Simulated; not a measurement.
# CaMnO₃: crystal structure

CaMnO₃ (space group Pnma, No. 62), a = 5.246 Å, b = 7.378 Å and c = 5.208 Å. The picture shows the structure after relaxing cell and atoms with PBEsol.

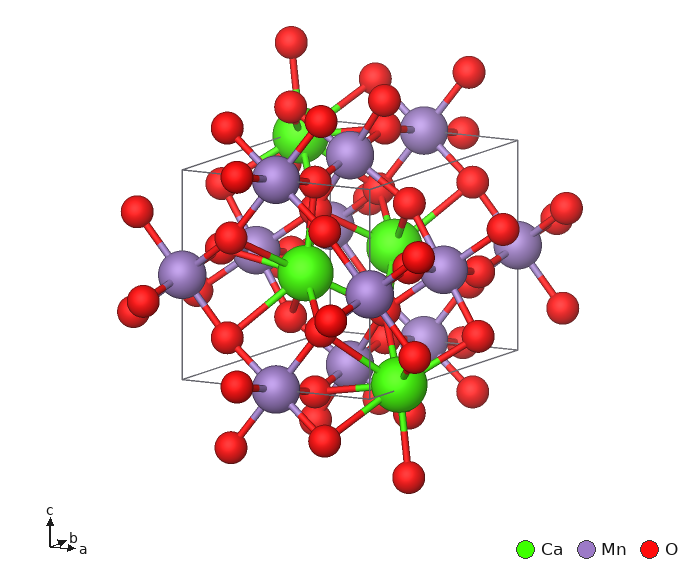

Thin lines mark the conventional cell. Atoms beyond the cell are drawn where they complete the neighbours of those inside.

Each Ca has eight O neighbours, 2.30–2.56 Å away. Each Mn has six O neighbours, 1.88–1.89 Å away, at the corners of an octahedron. The MnO₆ octahedra share corners with one another. The bonds link all atoms into one three-dimensional net.

The conventional cell holds 4 formula units in 201.6 Å³, which makes a density of 4.71 g/cm³.

Run time: 14 s on 1 × NVIDIA GB200 (shared by up to 2 runs) with 16 threads of Arm Neoverse V2, shared host (cell relaxation, PBEsol, spin-polarised, CaMnO3, 20 atoms, k-mesh 6×4×6, cutoff 420 eV).
